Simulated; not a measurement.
# RbIO3 (R3m): the host for defect calculations

Aim: the runs on the perfect crystal RbIO3 (R3m) that a defect calculation needs first.

Main program and level: unnamed code; plane-wave PAW DFT, PBEsol; relaxation of the defect-free supercell from random displacements, a test of the host's stability.

**1. Set-up**

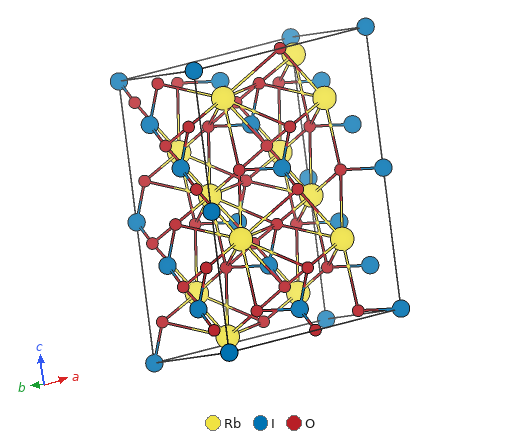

The starting structure, seen slightly off an axis (rubidium yellow, iodine blue, oxygen red). Bonds to atoms that aren't drawn are left out. Some periodic images of atoms are drawn too.

The cell holds 60 atoms: 12 Rb, 12 I and 36 O. Its edges and angles: a = 10.058 Å, b = 10.058 Å, c = 12.619 Å, α = 71.7°, β = 71.7°, γ = 65.8°.

**2. Defect free supercell relaxed from displaced atoms**

The input displaces the atoms at random before the relaxation, so that it can leave a symmetric saddle if there is one.

Input file pristine.rattled/input.yaml:

```yaml
crystal:
  lattice:
    - [-3.1548727038, 5.4643998641, 7.8326512067]
    - [6.3097454075, 4.98e-08, 7.8326512414]
    - [6.3097454075, 10.9287996286, -6.95e-08]
  atoms:
    - { symbol: Rb, position: [0.2571768987, 0.2571768987, 0.3714115506] }
    - { symbol: Rb, position: [0.2571768987, 0.590510232, 0.0380782173] }
    - { symbol: Rb, position: [0.2571768987, 0.9238435654, 0.204744884] }
    - { symbol: Rb, position: [0.7571768987, 0.090510232, 0.2880782173] }
    - { symbol: Rb, position: [0.7571768987, 0.4238435654, 0.454744884] }
    - { symbol: Rb, position: [0.7571768987, 0.7571768987, 0.1214115506] }
    - { symbol: I, position: [0.0013752109, 0.0013752109, 0.4993123946] }
    - { symbol: I, position: [0.0013752109, 0.3347085442, 0.1659790612] }
    - { symbol: I, position: [0.0013752109, 0.6680418776, 0.3326457279] }
    - { symbol: I, position: [0.5013752109, 0.1680418776, 0.0826457279] }
    - { symbol: I, position: [0.5013752109, 0.5013752109, 0.2493123946] }
    - { symbol: I, position: [0.5013752109, 0.8347085442, 0.4159790612] }
    - { symbol: O, position: [0.2980787407, 0.260119853, 0.1104503516] }
    - { symbol: O, position: [0.2980787407, 0.5934531863, 0.2771170182] }
    - { symbol: O, position: [0.2980787407, 0.9267865196, 0.4437836849] }
    - { symbol: O, position: [0.7980787407, 0.0934531863, 0.0271170182] }
    - { symbol: O, position: [0.7980787407, 0.4267865196, 0.1937836849] }
    - { symbol: O, position: [0.7980787407, 0.760119853, 0.3604503516] }
    - { symbol: O, position: [0.0196095749, 0.2052556854, 0.304549102] }
    - { symbol: O, position: [0.0196095749, 0.5385890188, 0.4712157687] }
    - { symbol: O, position: [0.0196095749, 0.8719223521, 0.1378824354] }
    - { symbol: O, position: [0.5196095749, 0.0385890188, 0.2212157687] }
    - { symbol: O, position: [0.5196095749, 0.3719223521, 0.3878824354] }
    - { symbol: O, position: [0.5196095749, 0.7052556854, 0.054549102] }
    - { symbol: O, position: [0.0196095749, 0.2052556854, 0.0830182678] }
    - { symbol: O, position: [0.0196095749, 0.5385890188, 0.2496849345] }
    - { symbol: O, position: [0.0196095749, 0.8719223521, 0.4163516011] }
    - { symbol: O, position: [0.5196095749, 0.0385890188, -0.0003150655] }
    - { symbol: O, position: [0.5196095749, 0.3719223521, 0.1663516012] }
    - { symbol: O, position: [0.5196095749, 0.7052556854, 0.3330182678] }
    - { symbol: Rb, position: [0.2571768987, 0.2571768987, 0.8714115506] }
    - { symbol: Rb, position: [0.2571768987, 0.590510232, 0.5380782173] }
    - { symbol: Rb, position: [0.2571768987, 0.9238435654, 0.704744884] }
    - { symbol: Rb, position: [0.7571768987, 0.090510232, 0.7880782173] }
    - { symbol: Rb, position: [0.7571768987, 0.4238435654, 0.954744884] }
    - { symbol: Rb, position: [0.7571768987, 0.7571768987, 0.6214115506] }
    - { symbol: I, position: [0.0013752109, 0.0013752109, 0.9993123946] }
    - { symbol: I, position: [0.0013752109, 0.3347085442, 0.6659790612] }
    - { symbol: I, position: [0.0013752109, 0.6680418776, 0.8326457279] }
    - { symbol: I, position: [0.5013752109, 0.1680418776, 0.5826457279] }
    - { symbol: I, position: [0.5013752109, 0.5013752109, 0.7493123946] }
    - { symbol: I, position: [0.5013752109, 0.8347085442, 0.9159790612] }
    - { symbol: O, position: [0.2980787407, 0.260119853, 0.6104503516] }
    - { symbol: O, position: [0.2980787407, 0.5934531863, 0.7771170182] }
    - { symbol: O, position: [0.2980787407, 0.9267865196, 0.9437836849] }
    - { symbol: O, position: [0.7980787407, 0.0934531863, 0.5271170182] }
    - { symbol: O, position: [0.7980787407, 0.4267865196, 0.6937836849] }
    - { symbol: O, position: [0.7980787407, 0.760119853, 0.8604503516] }
    - { symbol: O, position: [0.0196095749, 0.2052556854, 0.804549102] }
    - { symbol: O, position: [0.0196095749, 0.5385890188, 0.9712157687] }
    - { symbol: O, position: [0.0196095749, 0.8719223521, 0.6378824354] }
    - { symbol: O, position: [0.5196095749, 0.0385890188, 0.7212157687] }
    - { symbol: O, position: [0.5196095749, 0.3719223521, 0.8878824354] }
    - { symbol: O, position: [0.5196095749, 0.7052556854, 0.554549102] }
    - { symbol: O, position: [0.0196095749, 0.2052556854, 0.5830182678] }
    - { symbol: O, position: [0.0196095749, 0.5385890188, 0.7496849345] }
    - { symbol: O, position: [0.0196095749, 0.8719223521, 0.9163516012] }
    - { symbol: O, position: [0.5196095749, 0.0385890188, 0.4996849345] }
    - { symbol: O, position: [0.5196095749, 0.3719223521, 0.6663516012] }
    - { symbol: O, position: [0.5196095749, 0.7052556854, 0.8330182678] }
basis:
  ecutwfc: 420
  xc_grid: 2
hamiltonian:
  xc: pbesol
kpoints:
  mp_grid: { grid: [1, 1, 1], shift: [0.25, 0.25, 0.25] }
scf:
  occupations: { method: fermi_dirac, width: 0.01 }
  max_iter: 80
output:
  forces: true
relax:
  f_tol: 0.01
  max_steps: 120
  random_displacement: { amplitude: 0.08, seed: 7565 }
checkpoint:
  write: "../pristine.rattled.run"
  compress: false
  write_wavefunctions: false
  write_every: 100000
```

Started as:

```console
$ dft run input.yaml --threads 4 --pin off --max-ram 7536MiB --backend cpu --events-out ev --progress --plain --runs-dir out
```

Numbers of over 12 decimals in the logs are rounded to 6 here.

Log:

```text
[... repeated set-up lines and file paths are left out, and long positions are rounded to six places ...]
Engine: dft, aarch64-unknown-linux-gnu
Pseudopotentials: kind: paw
Pseudopotential: Rb, paw, valence charge 9, recommended cutoff 420 eV (normal), Rb.paw
Pseudopotential: I, paw, valence charge 17, recommended cutoff 420 eV (normal), I.paw
Pseudopotential: O, paw, valence charge 6, recommended cutoff 420 eV (normal), O.paw
Functional definition: PBEsol
  exchange = pbesol_x
  correlation = pbesol_c
Crystal: 60 atoms, lattice volume = 1080.247 Å³
Basis set: ecut = 420 eV, 21113 PW (Γ), exchange–correlation on 144×144×180 points (8 copies of the dense FFT grid, shifted against one another)
Bands: 324, of which v1, the nominal top of the filled ones, is band 264 counted from 1 (263 counted from 0)
Symmetry: 1 space group operations
k-points: 1
Non-local potential: Rb, projectors of the file, l = 0: 3, l = 1: 2, l = 2: 2
Non-local potential: I, projectors of the file, l = 0: 2, l = 1: 2, l = 2: 2, l = 3: 2
Non-local potential: O, projectors of the file, l = 0: 2, l = 1: 2, l = 2: 1
PAW form: soft (Blöchl's): semilocal exchange-correlation on the pseudo side does not see the compensation charge
PAW frozen core: Rb, regenerated for the run's functional, and the local potential with it (the file was generated under x = pbe(κ = 0.804, μ = 0.219515), c = pbe(β = 0.066725))
PAW frozen core: I, regenerated for the run's functional, and the local potential with it (the file was generated under x = pbe(κ = 0.804, μ = 0.219515), c = pbe(β = 0.066725))
PAW frozen core: O, regenerated for the run's functional, and the local potential with it (the file was generated under x = pbe(κ = 0.804, μ = 0.219515), c = pbe(β = 0.066725))
PAW one-centre angular grid: Rb, 110 points (default); XC on 64 Gauss nodes
PAW one-centre angular grid: I, 590 points (default); XC on 64 Gauss nodes
PAW one-centre angular grid: O, 110 points (default); XC on 64 Gauss nodes
Initial density: superposition of atomic densities (neutral atoms: chi_scale 0, normalization atom), corrected by the library's trained network
Initial wavefunctions: pseudopotential atomic-orbital guess
Functional: x = pbesol(κ = 0.804, μ = 0.123457), c = pbesol(β = 0.046)
SCF iter   1: F=—  HF=-147947.799569 eV  |F-HF|=—  |Δ(HF+E_count)|=         —  Δρ=1.25e-2  dr2=1.40e0  ethr=1.77e-3  ⟨swp⟩=7.0  Hψ=1645  notcnv=0  defer=26
preconditioner: auto → Resta (q_TF=auto, 2.421 Å⁻¹)  ε∞=3.7  [insulator: Δε(μ)=3.071 eV  Ē_g=13.441 eV  σ=0.010 eV  W_gap=1.00  n_scr=254 (ndim 8)  ℏωp=22.1 eV  f_vac=0.053  D(μ)=0.00/eV (n_scr^D=0)  ε∞_Penn≈3.7]
SCF iter   2: F=—  HF=-147947.459539 eV  |F-HF|=—  |Δ(HF+E_count)|=   3.40e-1  Δρ=3.16e-3  dr2=6.40e-2  ethr=2.66e-4  ⟨swp⟩=3.0  Hψ=558  notcnv=0  defer=55
SCF iter   3: F=—  HF=-147947.449362 eV  |F-HF|=—  |Δ(HF+E_count)|=   1.02e-2  Δρ=1.14e-3  dr2=9.80e-3  ethr=1.21e-5  ⟨swp⟩=3.0  Hψ=470  notcnv=0  defer=55
SCF iter   4: F=—  HF=-147947.452579 eV  |F-HF|=—  |Δ(HF+E_count)|=   3.22e-3  Δρ=7.81e-4  dr2=6.23e-3  ethr=1.86e-6  ⟨swp⟩=4.0  Hψ=471  notcnv=0  defer=55
SCF iter   5: F=—  HF=-147947.451964 eV  |F-HF|=—  |Δ(HF+E_count)|=   6.15e-4  Δρ=1.70e-4  dr2=2.78e-4  ethr=1.18e-6  ⟨swp⟩=3.0  Hψ=433  notcnv=0  defer=55
SCF iter   6: F=—  HF=-147947.451536 eV  |F-HF|=—  |Δ(HF+E_count)|=   4.28e-4  Δρ=1.36e-4  dr2=1.99e-4  ethr=5.27e-8  ⟨swp⟩=2.0  Hψ=577  notcnv=0  defer=55
SCF iter   7: F=—  HF=-147947.451522 eV  |F-HF|=—  |Δ(HF+E_count)|=   1.42e-5  Δρ=3.06e-5  dr2=8.85e-6  ethr=3.78e-8  ⟨swp⟩=2.0  Hψ=451  notcnv=0  defer=55
SCF iter   8: F=—  HF=-147947.451526 eV  |F-HF|=—  |Δ(HF+E_count)|=   4.04e-6  Δρ=1.92e-5  dr2=3.87e-6  ethr=4.73e-10  ⟨swp⟩=4.0  Hψ=1060  notcnv=0
SCF iter   9: F=-147947.451526 eV  HF=-147947.451526 eV  |F-HF|=2.57e-7  |Δ(HF+E_count)|=   5.45e-7  Δρ=6.65e-6  dr2=4.88e-7  ethr=4.73e-10  ⟨swp⟩=4.0  Hψ=959  notcnv=0
SCF 1 converged in 9 iterations: F = -147947.451526 eV  dr2 = 4.88e-7
  greatest PAW one-centre occupation: 1.000 electrons in one spin orbital (limit 2), on the I atom at site 41 (counted from 0), in its partial waves of l = 2
relax step   1: F+E_penalty+E_count = -147947.45152612 eV  Δ(F+E_penalty+E_count) = +0.000e0 eV  max|allowed force component| = 3.852e0 eV/Å  Δτ_max = 0.0000 Å  (9 SCF iters, dr2 threshold 2.50e-6 eV, accepted)
[...]
relax step   2: F+E_penalty+E_count = -147949.10709644 eV  Δ(F+E_penalty+E_count) = -1.656e0 eV  max|allowed force component| = 1.121e0 eV/Å  Δτ_max = 0.1929 Å  (8 SCF iters, dr2 threshold 1.00e-4 eV, accepted)
relax step   3: F+E_penalty+E_count = -147949.88840734 eV  Δ(F+E_penalty+E_count) = -7.813e-1 eV  max|allowed force component| = 9.194e-2 eV/Å  Δτ_max = 0.1403 Å  (8 SCF iters, dr2 threshold 7.85e-5 eV, accepted)
relax step   4: F+E_penalty+E_count = -147949.89463840 eV  Δ(F+E_penalty+E_count) = -6.231e-3 eV  max|allowed force component| = 6.627e-2 eV/Å  Δτ_max = 0.0362 Å  (8 SCF iters, dr2 threshold 5.28e-7 eV, accepted)
relax step   5: F+E_penalty+E_count = -147949.89951082 eV  Δ(F+E_penalty+E_count) = -4.872e-3 eV  max|allowed force component| = 2.496e-2 eV/Å  Δτ_max = 0.0127 Å  (8 SCF iters, dr2 threshold 2.75e-7 eV, accepted)
[...]
E_band       = -5939.813248
  E_kinetic    = 10890.145339
  E_local      = -46408.357075  (includes V_loc(G=0)·N_el)
  E_nonlocal   = 2759.002273
  E_hartree    = 20034.144270
  E_xc         = -5707.703026
  E_vxc        = -6551.521282  (∫ρ·V_xc dr)
  E_paw        = -93126.217345  (= ΣΔE_a)
  E_vpaw       = -6697.463325  (= ΣTr[D̂ρ^β])
  E_aug_tail   = 0.089745  (compensation charges beyond the density's cutoff)
  E_ewald      = -36398.704833
  E_core_change = 7.700118  (= ΣΔE_core)
  E_smearing   = -0.000000  (= −TS)
  E_closure    = -0.000000  (closes the sum)
  Σ components = -147949.900534   (vs F -147949.900534, Δ=0.00e0)
--- Forces (eV/Å), atoms counted from 1 ---
  atom   1  Rb     0.00018464     0.00073263     0.00090308
  atom   2  Rb     0.00153476    -0.00075266     0.00052732
  atom   3  Rb     0.00166155    -0.00069595     0.00075388
  atom   4  Rb     0.00044446     0.00063569    -0.00108161
  atom   5  Rb    -0.00006678     0.00023825     0.00019568
  atom   6  Rb    -0.00114942     0.00187580     0.00205819
  atom   7  I     -0.00069555    -0.00256901    -0.00485030
  atom   8  I     -0.00453055    -0.00110958     0.00164225
  atom   9  I      0.00212670     0.00160296    -0.00064474
  atom  10  I     -0.00133074     0.00056986     0.00150626
  atom  11  I      0.00354654     0.00322096     0.00123170
  atom  12  I      0.00528789    -0.00134866     0.00079211
  atom  13  O      0.00342875     0.00098442    -0.00108005
  atom  14  O     -0.00259246    -0.00240393    -0.00221632
  atom  15  O     -0.00145478     0.00076647     0.00249701
  atom  16  O     -0.00266609    -0.00016859     0.00111046
  atom  17  O      0.00120333    -0.00056531    -0.00216697
  atom  18  O      0.00027981     0.00101588     0.00009178
  atom  19  O      0.00050037    -0.00322561     0.00091180
  atom  20  O     -0.00231177    -0.00139103     0.00150278
  atom  21  O      0.00114152    -0.00203234     0.00076488
  atom  22  O     -0.00141910    -0.00138506     0.00219030
  atom  23  O      0.00106317    -0.00026083     0.00271766
  atom  24  O     -0.00163657     0.00076797     0.00056660
[...]
atom  53  O      0.00203502    -0.00295594     0.00551404
  atom  54  O     -0.00079009    -0.00011930    -0.00321151
  atom  55  O     -0.00164064    -0.00363942    -0.00132484
  atom  56  O      0.00089918    -0.00005980     0.00051679
  atom  57  O     -0.00225917    -0.00088338    -0.00291671
  atom  58  O      0.00138148     0.00162295     0.00129801
  atom  59  O     -0.00059368     0.00065357     0.00051762
  atom  60  O     -0.00063473    -0.00295882    -0.00038150
  max |Σ_I F_I| component: 8.25e-5 eV/Å
--- Relaxed structure (7 steps of the walk, 7 accepted, 0 SCFs on fresh bases) ---
  F+E_penalty+E_count = -147949.90053366 eV   max|allowed force component| = 7.887e-3 eV/Å
  atoms:
    - { symbol: Rb, position: [0.255992, 0.256371, 0.372075] }
    - { symbol: Rb, position: [0.256103, 0.589802, 0.038582] }
    - { symbol: Rb, position: [0.255895, 0.923156, 0.205446] }
    - { symbol: Rb, position: [0.755911, 0.089963, 0.288580] }
    - { symbol: Rb, position: [0.755837, 0.423384, 0.455319] }
    - { symbol: Rb, position: [0.755725, 0.756612, 0.122048] }
    - { symbol: I, position: [-0.000254, 0.000892, 0.499916] }
    - { symbol: I, position: [2.08395481415824e-6, 0.333933, 0.166662] }
    - { symbol: I, position: [7.476970087810786e-5, 0.667277, 0.333122] }
    - { symbol: I, position: [0.499950, 0.167322, 0.083182] }
    - { symbol: I, position: [0.499820, 0.500776, 0.249950] }
    - { symbol: I, position: [0.500128, 0.833824, 0.416662] }
    - { symbol: O, position: [0.296533, 0.258339, 0.111434] }
    - { symbol: O, position: [0.296453, 0.592309, 0.278868] }
    - { symbol: O, position: [0.296644, 0.924580, 0.445367] }
    - { symbol: O, position: [0.796530, 0.091786, 0.028816] }
    - { symbol: O, position: [0.796602, 0.425216, 0.195244] }
    - { symbol: O, position: [0.796636, 0.758347, 0.361316] }
    - { symbol: O, position: [0.019717, 0.204897, 0.305737] }
    - { symbol: O, position: [0.019290, 0.538293, 0.472279] }
    - { symbol: O, position: [0.019946, 0.871265, 0.138803] }
    - { symbol: O, position: [0.519186, 0.038295, 0.222313] }
    - { symbol: O, position: [0.519479, 0.371211, 0.388810] }
    - { symbol: O, position: [0.518916, 0.705460, 0.055961] }
    - { symbol: O, position: [0.017650, 0.203633, 0.084699] }
    - { symbol: O, position: [0.018556, 0.536887, 0.250924] }
    - { symbol: O, position: [0.017079, 0.870942, 0.417772] }
    - { symbol: O, position: [0.518323, 0.037031, 0.000945] }
    - { symbol: O, position: [0.517124, 0.371124, 0.167550] }
    - { symbol: O, position: [0.518206, 0.703285, 0.334757] }
    - { symbol: Rb, position: [0.255922, 0.256656, 0.872069] }
    - { symbol: Rb, position: [0.255703, 0.590006, 0.538699] }
    - { symbol: Rb, position: [0.255776, 0.923353, 0.705403] }
    - { symbol: Rb, position: [0.756002, 0.089875, 0.788664] }
    - { symbol: Rb, position: [0.755775, 0.423339, 0.955358] }
    - { symbol: Rb, position: [0.756072, 0.756533, 0.622027] }
    - { symbol: I, position: [-2.308781673985682e-5, 0.000700, 0.999920] }
    - { symbol: I, position: [-2.7085547287419853e-5, 0.333939, 0.666646] }
    - { symbol: I, position: [-5.48647216394027e-5, 0.667343, 0.833301] }
    - { symbol: I, position: [0.500077, 0.167283, 0.583230] }
    - { symbol: I, position: [0.499870, 0.500835, 0.749790] }
    - { symbol: I, position: [0.499986, 0.834098, 0.916649] }
    - { symbol: O, position: [0.296605, 0.258089, 0.612088] }
    - { symbol: O, position: [0.296503, 0.592375, 0.778246] }
    - { symbol: O, position: [0.296606, 0.925627, 0.944642] }
    - { symbol: O, position: [0.796427, 0.092798, 0.528256] }
    - { symbol: O, position: [0.796551, 0.425051, 0.695027] }
    - { symbol: O, position: [0.796496, 0.758158, 0.862276] }
[...]
- { symbol: O, position: [0.519251, 0.371405, 0.888771] }
    - { symbol: O, position: [0.520048, 0.704973, 0.555753] }
    - { symbol: O, position: [0.018180, 0.203397, 0.584702] }
    - { symbol: O, position: [0.017778, 0.537280, 0.751053] }
    - { symbol: O, position: [0.017668, 0.870761, 0.917634] }
    - { symbol: O, position: [0.517985, 0.037183, 0.500976] }
    - { symbol: O, position: [0.517475, 0.370942, 0.667493] }
    - { symbol: O, position: [0.518077, 0.703415, 0.834864] }
[key lines of the parts left out:]
SCF converged after 7 iterations
Free energy (F): -147949.900534 eV
Fermi energy:    6.970546 eV
```

Elapsed: 6.3 min, on 4 threads of Arm Neoverse N1, shared host; peak memory 2 GiB; 14 min of CPU time.

Relaxation path:

```tsv
step	energy less that of the first step (eV)	largest force component (eV/Å)
1	0.0000	3.8517
2	-1.6556	1.1210
3	-2.4369	0.0919
4	-2.4431	0.0663
5	-2.4480	0.0250
6	-2.4486	0.0121
7	-2.4490	0.0079
```

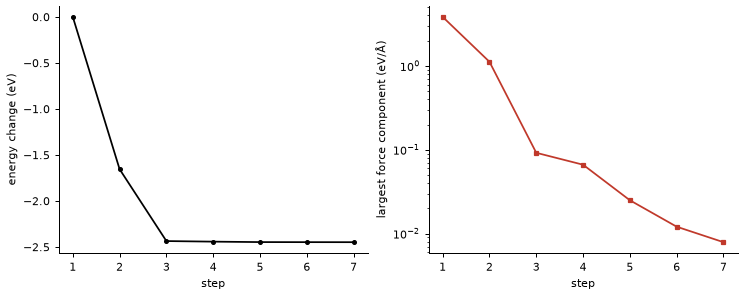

Energy and largest force along the relaxation.

The atoms that moved most (Å, from the sites as typed, ahead of the random displacement, the mean shift of all atoms taken out):

```tsv
atom	dx	dy	dz	length
O54	0.000	0.011	0.018	0.021
O52	-0.005	0.008	0.015	0.018
O19	0.001	0.009	0.015	0.017
O50	-0.003	0.008	0.015	0.017
O24	0.008	0.007	0.013	0.017
O21	-0.004	0.007	0.014	0.017
O49	0.004	0.008	0.013	0.016
O20	0.001	0.005	0.012	0.013
```

The relaxation ends 41 meV an atom lower than the displaced start, with a largest force component of 0.0079 eV/Å.

**3. Outcome**

```yaml
symmetric_supercell_less_the_displaced_and_relaxed_one: 0.000 eV
```

The energy fell by 2.449 eV from the randomly displaced start; against the sites as typed, O54 ends farthest off, by 0.02 Å, once the mean shift is taken out. The displaced cell ends within 0.01 eV of the symmetric one, so no lower structure shows in this supercell. All at zero temperature.

[Logs are printed without paths, hosts, clocks, repeated set-up lines and the standing remarks that a program may print on its own settings, such as how far it seeks lower states.]

[Hosts, paths, dates, database ids (printed as entryN), source tags and the programs' standing remarks are cut or masked in the printed files.]

[Runs of the host that timed out are not shown.]

[For some hosts the program warned that the k-mesh of the response run may be too coarse for force constants and the static dielectric constant; such warnings are not always shown.]
